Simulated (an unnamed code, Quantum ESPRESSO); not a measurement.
# LiBr (P6_3mc): Raman and infrared activity, part 2 of 4

Wanted: vibrational spectra of LiBr (P6_3mc) from linear and non-linear response.

Quantum ESPRESSO 8.0 development, patched; DFT LDA, scalar-relativistic, plane waves, PseudoDojo norm-conserving pseudopotentials.

So far. Step 2 (A first look): A gap of 4.6 eV opens on this mesh, so the crystal is taken as an insulator; the start stands at -1.7 GPa. Step 4 (Self-consistent run for the response): The cell stands at -0.081 GPa, close enough for phonons. The relaxed cell has a = 4.042, c = 6.480 Å (conventional setting).

## Step 5: Linear response at Γ

At q = 0 one unit cell holds all displacements; symmetry groups them into irreducible representations that are solved one by one. The response to a field gives ε∞ and the Born charges, which polar modes need. Third-order response adds the Raman tensors.

Contents of ph.in:

```
phonons
 &inputph
    prefix='x',
    outdir='./tmp',
    fildyn='g.dyn',
    tr2_ph=1.0d-18,
    epsil=.true.,
    lraman=.true.,
    elop=.true.,
 /
0.000000000 0.000000000 0.000000000
```

Started as:

```
> OMP_NUM_THREADS=1 mpirun -n 8 ph.x -nk 8 -in ph.in > ph.out
```

Log:

```text
[banners, grids, parts of the stress and lines that vanish by symmetry left out]
[banner, memory and clock lines left out]
Program PHONON v.8.0dev

[...]
(   1q-points):
[...]
Exchange-correlation= PW
                           (   1   4   0   0   0   0   0)
[...]
kinetic-energy cut-off    =      66.0000  Ry
     charge density cut-off    =     264.0000  Ry
     convergence threshold     =      1.0E-18
[...]
Exchange-correlation= PW
                           (   1   4   0   0   0   0   0)
[...]
q = (   0.0000000   0.0000000   0.0000000 )
     13 Sym.Ops. (with q -> -q+G )
     G cutoff =  390.2371  (  44859 G-vectors)     FFT grid: ( 40, 40, 64)
     number of k points=    21
[...]
Mode symmetry, C_6v (6mm)  point group:
[...]
Dielectric constant
[...]
End of electric fields calculation
          Dielectric constant in cartesian axis
          (       2.942622702       0.000000000       0.000000000 )
          (       0.000000000       2.942622702       0.000000000 )
          (       0.000000000      -0.000000000       2.986067091 )
          Effective charges (d Force / dE) in cartesian axis without acoustic sum rule applied (asr)
           atom    1  Li    Mean Z*:        0.99615
      Ex  (        0.98727       -0.00000        0.00000 )
      Ey  (       -0.00000        0.98727        0.00000 )
      Ez  (        0.00000        0.00000        1.01390 )
           atom    2  Li    Mean Z*:        0.99615
      Ex  (        0.98727       -0.00000        0.00000 )
      Ey  (        0.00000        0.98727        0.00000 )
      Ez  (        0.00000        0.00000        1.01390 )
           atom    3  Br    Mean Z*:       -0.99642
      Ex  (       -0.98794       -0.00000        0.00000 )
      Ey  (       -0.00000       -0.98794       -0.00000 )
      Ez  (       -0.00000       -0.00000       -1.01339 )
           atom    4  Br    Mean Z*:       -0.99642
      Ex  (       -0.98794       -0.00000        0.00000 )
      Ey  (       -0.00000       -0.98794       -0.00000 )
      Ez  (       -0.00000        0.00000       -1.01339 )
          Effective charges Sum: Mean:       -0.00055
[...]
Effective charges (d Force / dE) in cartesian axis with asr applied:
           atom    1  Li    Mean Z*:        0.99629
[...]
atom    2  Li    Mean Z*:        0.99629
[...]
atom    3  Br    Mean Z*:       -0.99629
[...]
atom    4  Br    Mean Z*:       -0.99629
[...]
Dielectric constant from finite-differences
          (       2.942616038       0.000000000       0.000000000 )
          (       0.000000000       2.942616039      -0.000000000 )
          (       0.000000000      -0.000000000       2.986061677 )
[...]
(       0.000000000       0.000000000      -0.403174353 )
          (       0.000000000      -0.000000000      -0.000000000 )
          (      -0.403174353      -0.000000000       0.000000000 )
          (       0.000000000       0.000000000      -0.000000000 )
          (       0.000000000      -0.000000000      -0.403174353 )
          (      -0.000000000      -0.403174353       0.000000000 )
          (      -0.403174353      -0.000000000       0.000000000 )
          (      -0.000000000      -0.403174353       0.000000000 )
[...]
(       0.000000000      -0.005184882       0.028455396 )
          (       0.000000000       0.028455396      -0.000000000 )
          (       0.027906028       0.000000000      -0.000000000 )
          (       0.000000000       0.027906028       0.000000000 )
          (      -0.000000000       0.000000000      -0.082387779 )
[...]
Representation #   1 mode #   1
[...]
End of self-consistent calculation
     Convergence has been achieved
     Representation #   2 mode #   2
[...]
End of self-consistent calculation
     Convergence has been achieved
     Representation #   3 mode #   3
[...]
End of self-consistent calculation
     Convergence has been achieved
     Representation #   4 mode #   4
[...]
End of self-consistent calculation
     Convergence has been achieved
     Representation #   5 modes #   5   6
[...]
End of self-consistent calculation
     Convergence has been achieved
     Representation #   6 modes #   7   8
[...]
End of self-consistent calculation
     Convergence has been achieved
     Representation #   7 modes #   9  10
[...]
End of self-consistent calculation
     Convergence has been achieved
     Representation #   8 modes #  11  12
[...]
End of self-consistent calculation
     Convergence has been achieved
[...]
Dielectric constant in cartesian axis
          (       2.942622702       0.000000000       0.000000000 )
          (       0.000000000       2.942622702       0.000000000 )
          (       0.000000000      -0.000000000       2.986067091 )
          Effective charges (d Force / dE) in cartesian axis without acoustic sum rule applied (asr)
           atom    1  Li    Mean Z*:        0.99615
      Ex  (        0.98727       -0.00000        0.00000 )
      Ey  (       -0.00000        0.98727        0.00000 )
      Ez  (        0.00000        0.00000        1.01390 )
           atom    2  Li    Mean Z*:        0.99615
      Ex  (        0.98727       -0.00000        0.00000 )
      Ey  (        0.00000        0.98727        0.00000 )
      Ez  (        0.00000        0.00000        1.01390 )
           atom    3  Br    Mean Z*:       -0.99642
      Ex  (       -0.98794       -0.00000        0.00000 )
      Ey  (       -0.00000       -0.98794       -0.00000 )
      Ez  (       -0.00000       -0.00000       -1.01339 )
           atom    4  Br    Mean Z*:       -0.99642
      Ex  (       -0.98794       -0.00000        0.00000 )
      Ey  (       -0.00000       -0.98794       -0.00000 )
      Ez  (       -0.00000        0.00000       -1.01339 )
          Effective charges Sum: Mean:       -0.00055
[...]
Effective charges (d Force / dE) in cartesian axis with asr applied:
           atom    1  Li    Mean Z*:        0.99629
[...]
atom    2  Li    Mean Z*:        0.99629
[...]
atom    3  Br    Mean Z*:       -0.99629
[...]
atom    4  Br    Mean Z*:       -0.99629
[...]
q = (    0.000000000   0.000000000   0.000000000 )
[...]
freq (    1) =       0.012579 [THz] =       0.419584 [cm-1]
     freq (    2) =       0.024372 [THz] =       0.812978 [cm-1]
     freq (    3) =       0.024372 [THz] =       0.812978 [cm-1]
     freq (    4) =       1.259376 [THz] =      42.008256 [cm-1]
     freq (    5) =       1.259376 [THz] =      42.008256 [cm-1]
     freq (    6) =       3.478093 [THz] =     116.016682 [cm-1]
     freq (    7) =       9.218218 [THz] =     307.486659 [cm-1]
     freq (    8) =       9.602638 [THz] =     320.309514 [cm-1]
     freq (    9) =       9.602638 [THz] =     320.309514 [cm-1]
     freq (   10) =       9.694295 [THz] =     323.366869 [cm-1]
     freq (   11) =       9.694295 [THz] =     323.366869 [cm-1]
     freq (   12) =      10.774695 [THz] =     359.405145 [cm-1]
[...]
Mode symmetry, C_6v (6mm)  point group:
     freq (   1-   1) =          0.4  [cm-1]   --> A_1             I+R
     freq (   2-   3) =          0.8  [cm-1]   --> E_1             I+R
     freq (   4-   5) =         42.0  [cm-1]   --> E_2             R
     freq (   6-   6) =        116.0  [cm-1]   --> B_1
     freq (   7-   7) =        307.5  [cm-1]   --> A_1             I+R
     freq (   8-   9) =        320.3  [cm-1]   --> E_2             R
     freq (  10-  11) =        323.4  [cm-1]   --> E_1             I+R
     freq (  12-  12) =        359.4  [cm-1]   --> B_1
```

Read from the output:

```
miss of the charge sum rule                                       : 0.001340 e
largest acoustic frequency at the zone centre before the sum rule : 0.81 cm⁻¹
highest optical zone-centre mode (no LO-TO term)                  : 359.4 cm⁻¹
lowest optical zone-centre mode                                   : 42.01 cm⁻¹
mean high-frequency dielectric constant                           : 2.957
largest Born charge in size (third of the trace)                  : 0.9964 e
```

Born charge (rows field, columns displacement), before the sum rule (e), principal values of the symmetric part by kind of site:

| atom | atoms with these values | low | middle | high | mean |
| --- | --- | --- | --- | --- | --- |
| Li1 | 2 | 0.99 | 0.99 | 1.01 | 1.00 |
| Br3 | 2 | -1.01 | -0.99 | -0.99 | -1.00 |

In full for Li1:

```
0.99 0.00 0.00
0.00 0.99 0.00
0.00 0.00 1.01
```

High-frequency dielectric tensor:

```
2.94 0.00 0.00
0.00 2.94 0.00
0.00 0.00 2.99
```

The acoustic modes at Γ come out as far as 0.8 cm⁻¹ from zero, where they should vanish, a small numerical error; the Born charges miss their sum rule by 0.0013 e, which is good.

## Step 6: Modes with the sum rule

A rigid shift of the crystal must cost nothing, but grids and finite bases break this; the acoustic sum rule is imposed before the matrix is diagonalised again. With Born charges the intensities follow, and the static dielectric tensor.

Contents of dynmat.in:

```
 &input
    fildyn='g.dyn',
    asr='crystal',
    fileig='dynmat.eig',
    lperm=.true.,
 /
```

Started as:

```
> dynmat.x -in dynmat.in > dynmat.out
```

Log:

```text
[banner, memory and clock lines left out]
Program DYNMAT v.8.0dev

     Reading Dynamical Matrix from file g.dyn
     ...Force constants read
     ...epsilon and Z* read
     ...Raman cross sections read
     Acoustic Sum Rule: || Z*(ASR) - Z*(orig)|| =    1.079588E-03
     Acoustic Sum Rule: ||dyn(ASR) - dyn(orig)||=    6.475137E-06
     A direction for q was not specified:TO-LO splitting will be absent

     Polarizability (A^3 units)
     multiply by 0.605192 for Clausius-Mossotti correction (not under assume_isolated = 'mt')
        14.176968    0.000000    0.000000
         0.000000   14.176968   -0.000000
         0.000000    0.000000   14.494019

     IR activities are in (D/A)^2/amu units
     Raman activities are in A^4/amu units
     multiply Raman by 0.134144 for Clausius-Mossotti correction (not under assume_isolated = 'mt')

# mode   [cm-1]    [THz]      IR          Raman   depol.fact
    1      0.00    0.0000    0.0000         0.0000    0.2446
    2      0.00    0.0000    0.0000         0.0000    0.1580
    3      0.00    0.0000    0.0000         0.0000    0.7057
    4     42.01    1.2594    0.0000         0.0853    0.7500
    5     42.01    1.2594    0.0000         0.0853    0.7500
    6    116.02    3.4781    0.0000         0.0000    0.7176
    7    307.49    9.2185    7.4247         5.3148    0.7031
    8    320.31    9.6026    0.0000         1.4736    0.7500
    9    320.31    9.6026    0.0000         1.4736    0.7500
   10    323.37    9.6944    7.0482         0.9973    0.7500
   11    323.37    9.6944    7.0482         0.9973    0.7500
   12    359.41   10.7747    0.0000         0.0000    0.7430

Electronic dielectric permittivity tensor (relative, adimensional)
         2.942623    0.000000    0.000000
         0.000000    2.942623   -0.000000
         0.000000    0.000000    2.986067

 ... with zone-center polar mode contributions
         4.510202    0.000000   -0.000000
         0.000000    4.510202   -0.000000
        -0.000000   -0.000000    4.812293

)
[end of the log left out, with the tail of the file of modes that dynmat.x writes under the same name]
```

This step gave:

| Item | Value |
| --- | --- |
| mean static dielectric constant | 4.611 |

Unit eigenvectors of the mass-weighted matrix after the sum rule; no LO-TO term. The modes at Γ (shares of kinetic energy by element, %):

| mode | frequency (cm⁻¹) | symmetry | Li % | Br % |
| --- | --- | --- | --- | --- |
| 1 | 0.0 | acoustic | 8 | 92 |
| 2 | 0.0 | acoustic | 8 | 92 |
| 3 | 0.0 | acoustic | 8 | 92 |
| 4 | 42.0 | E2 | 8 | 92 |
| 5 | 42.0 | E2 | 8 | 92 |
| 6 | 116.0 | B1 | 1 | 99 |
| 7 | 307.5 | A1 | 92 | 8 |
| 8 | 320.3 | E2 | 92 | 8 |
| 9 | 320.3 | E2 | 92 | 8 |
| 10 | 323.4 | E1 | 92 | 8 |
| 11 | 323.4 | E1 | 92 | 8 |
| 12 | 359.4 | B1 | 99 | 1 |

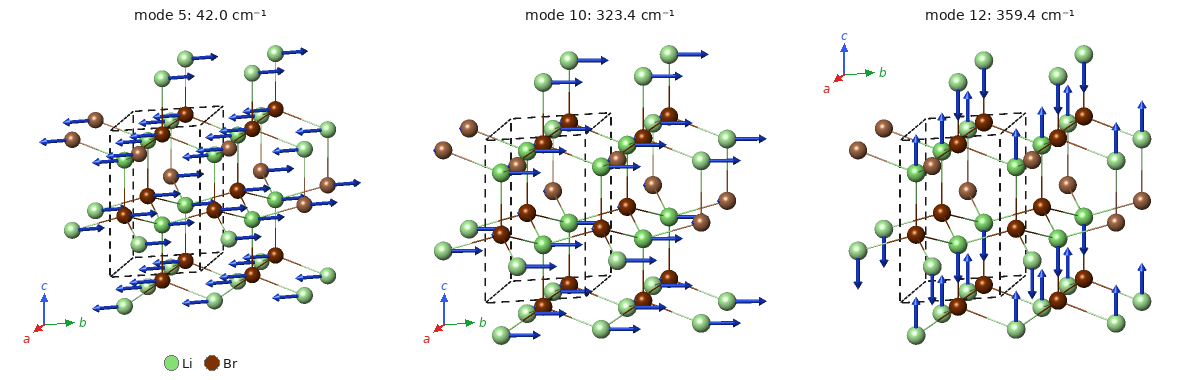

Displacement patterns of modes 5, 10 and 12 at Γ; arrows are exaggerated. 2×2×1 cells are drawn. Some periodic images of atoms are drawn too.

Degenerate modes summed, no LO-TO term. Infrared lines, with heights relative to the strongest:

| position (cm⁻¹) | lines merged | label | IR intensity, relative |
| --- | --- | --- | --- |
| 42 | 2 | E2 | 0.0 |
| 116 | 1 | B1 | 0.0 |
| 307 | 1 | A1 | 53 |
| 320 | 2 | E2 | 0.0 |
| 323 | 2 | E1 | 100 |
| 359 | 1 | B1 | 0.0 |

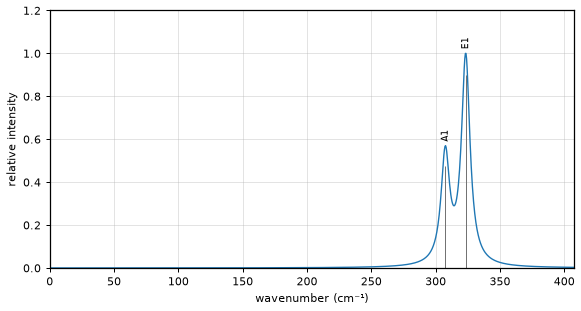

The infrared spectrum, broadened with Lorentzians of width 8 cm⁻¹; bars mark the lines.

Degenerate modes summed. Lines of the Raman spectrum (strongest = 100):

| position (cm⁻¹) | lines merged | label | Raman activity, relative |
| --- | --- | --- | --- |
| 42 | 2 | E2 | 3.2 |
| 116 | 1 | B1 | 0.0 |
| 307 | 1 | A1 | 100 |
| 320 | 2 | E2 | 55 |
| 323 | 2 | E1 | 38 |
| 359 | 1 | B1 | 0.0 |

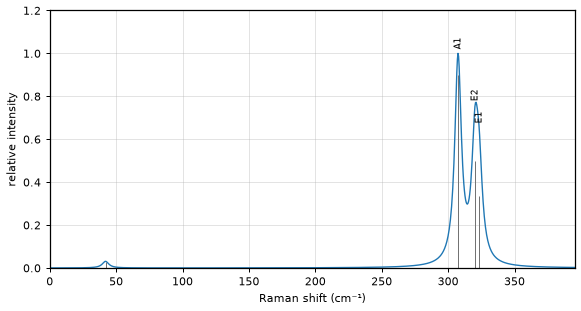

The Raman spectrum, broadened with Lorentzians of width 6 cm⁻¹; bars mark the lines.

Static dielectric tensor (ions relaxed, fixed cell):

```
4.51 0.00 0.00
0.00 4.51 0.00
0.00 0.00 4.81
```

The rule moves no optical mode by more than 0.1 cm⁻¹.

## Step 7: Sum rules set otherwise (asr simple)

The rule can be imposed in more than one way; the choices should agree where the raw error is small.

Contents of dynmat.in:

```
 &input
    fildyn='g.dyn',
    asr='simple',
    fileig='dynmat.eig',
    lperm=.true.,
 /
```

Started as:

```
> dynmat.x -in dynmat.in > dynmat.out
```

Log:

```text
[banner, memory and clock lines left out]
Program DYNMAT v.8.0dev

     Reading Dynamical Matrix from file g.dyn
     ...Force constants read
     ...epsilon and Z* read
     ...Raman cross sections read
     A direction for q was not specified:TO-LO splitting will be absent

     Polarizability (A^3 units)
     multiply by 0.605192 for Clausius-Mossotti correction (not under assume_isolated = 'mt')
        14.176968    0.000000    0.000000
         0.000000   14.176968   -0.000000
         0.000000    0.000000   14.494019

     IR activities are in (D/A)^2/amu units
     Raman activities are in A^4/amu units
     multiply Raman by 0.134144 for Clausius-Mossotti correction (not under assume_isolated = 'mt')

# mode   [cm-1]    [THz]      IR          Raman   depol.fact
    1     -0.00   -0.0000    0.0000         0.0000    0.1495
    2      0.00    0.0000    0.0000         0.0000    0.2834
    3      0.00    0.0000    0.0000         0.0000    0.7454
    4     42.00    1.2591    0.0000         0.0853    0.7500
    5     42.00    1.2591    0.0000         0.0853    0.7500
    6    116.01    3.4780    0.0000         0.0000    0.7163
    7    307.49    9.2184    7.4247         5.3148    0.7031
    8    320.31    9.6026    0.0000         1.4736    0.7500
    9    320.31    9.6026    0.0000         1.4736    0.7500
   10    323.37    9.6943    7.0482         0.9973    0.7500
   11    323.37    9.6943    7.0482         0.9973    0.7500
   12    359.41   10.7749    0.0000         0.0000    0.7341

Electronic dielectric permittivity tensor (relative, adimensional)
         2.942623    0.000000    0.000000
         0.000000    2.942623   -0.000000
         0.000000    0.000000    2.986067

 ... with zone-center polar mode contributions
         4.510235   -0.000000   -0.000000
        -0.000000    4.510235    0.000000
        -0.000000    0.000000    4.812304

[end of the log left out, with the tail of the file of modes that dynmat.x writes under the same name]
```

Numbers from this step:

```
lowest optical zone-centre mode : 42 cm⁻¹
```

Zone-centre frequencies as printed; negative means imaginary. Modes:

| mode | frequency (cm⁻¹) |
| --- | --- |
| 1 | 0 |
| 2 | 0 |
| 3 | 0 |
| 4 | 42 |
| 5 | 42 |
| 6 | 116 |
| 7 | 307.5 |
| 8 | 320.3 |
| 9 | 320.3 |
| 10 | 323.4 |
| 11 | 323.4 |
| 12 | 359.4 |

Against the first rule no mode moves by more than 0.1 cm⁻¹.

## Step 8: Sum rules set otherwise: a sum rule for molecules or wires on a crystal

This rule also removes rotations, which suits molecules and not a crystal; it is tried to see the harm.

Contents of dynmat.in:

```
 &input
    fildyn='g.dyn',
    asr='zero-dim',
    fileig='dynmat.eig',
    lperm=.true.,
 /
```

Started as:

```
> dynmat.x -in dynmat.in > dynmat.out
```

Log:

```text
[banner, memory and clock lines left out]
Program DYNMAT v.8.0dev

     Reading Dynamical Matrix from file g.dyn
     ...Force constants read
     ...epsilon and Z* read
     ...Raman cross sections read
     Warning: this looks like a crystal, not a molecule in a box: use asr = 'crystal'
     Acoustic Sum Rule: || Z*(ASR) - Z*(orig)|| =    1.079588E-03
     Acoustic Sum Rule: ||dyn(ASR) - dyn(orig)||=    1.166888E-01
     Message from routine dynmat:
     WARNING: the charges keep any dipole. Ignore the strengths of the modes set to zero; with q typed a rigid rotation may get a frequency
     A direction for q was not specified:TO-LO splitting will be absent

     Polarizability (A^3 units)
     multiply by 0.605192 for Clausius-Mossotti correction (not under assume_isolated = 'mt')
        14.176968    0.000000    0.000000
         0.000000   14.176968   -0.000000
         0.000000    0.000000   14.494019

     IR activities are in (D/A)^2/amu units
     Raman activities are in A^4/amu units
     multiply Raman by 0.134144 for Clausius-Mossotti correction (not under assume_isolated = 'mt')

# mode   [cm-1]    [THz]      IR          Raman   depol.fact
    1     -0.00   -0.0000    0.0946         0.1852    0.7500
    2     -0.00   -0.0000    0.0019         0.0022    0.7462
    3      0.00    0.0000    0.0021         0.0036    0.7452
    4      0.00    0.0000    0.0436         0.1039    0.7499
    5      0.00    0.0000    0.0315         0.0071    0.7500
    6      0.00    0.0000    0.2847         1.3060    0.7500
    7    101.20    3.0340    0.0047         0.0053    0.7500
    8    292.46    8.7677    3.9264         0.7868    0.7500
    9    307.49    9.2185    7.4247         5.3148    0.7031
   10    315.02    9.4441    6.6670         1.0189    0.7500
   11    341.54   10.2391    3.0074         0.6562    0.7500
   12    347.42   10.4154    0.0325         1.0373    0.7500

Electronic dielectric permittivity tensor (relative, adimensional)
         2.942623    0.000000    0.000000
         0.000000    2.942623   -0.000000
         0.000000    0.000000    2.986067

 ... with zone-center polar mode contributions
         4.596366   -0.052720   -0.000000
        -0.052720    4.535490    0.000000
        -0.000000    0.000000    4.812293

[end of the log left out, with the tail of the file of modes that dynmat.x writes under the same name]
```

The program raised no error, yet the settings are not those of a careful run.

The fault: a sum rule for molecules or wires on a crystal; 3 optical modes are projected out to zero frequency, as if they were rotations.

For a crystal the rule has to be 'simple' or 'crystal'.

Zone-centre frequencies as printed; negative means imaginary. Modes:

| mode | frequency (cm⁻¹) |
| --- | --- |
| 1 | 0 |
| 2 | 0 |
| 3 | 0 |
| 4 | 0 |
| 5 | 0 |
| 6 | 0 |
| 7 | 101.2 |
| 8 | 292.5 |
| 9 | 307.5 |
| 10 | 315 |
| 11 | 341.5 |
| 12 | 347.4 |

(Continued in part 3 of 4.)

[Host names and launcher messages were left out of these logs when they were recorded.]

[Logs are printed without paths, hosts, clocks, repeated set-up lines and the standing remarks that a program may print on its own settings, such as how far it seeks lower states.]

[Hosts, paths, dates, database ids (printed as entryN), source tags and the programs' standing remarks are cut or masked in the printed files.]
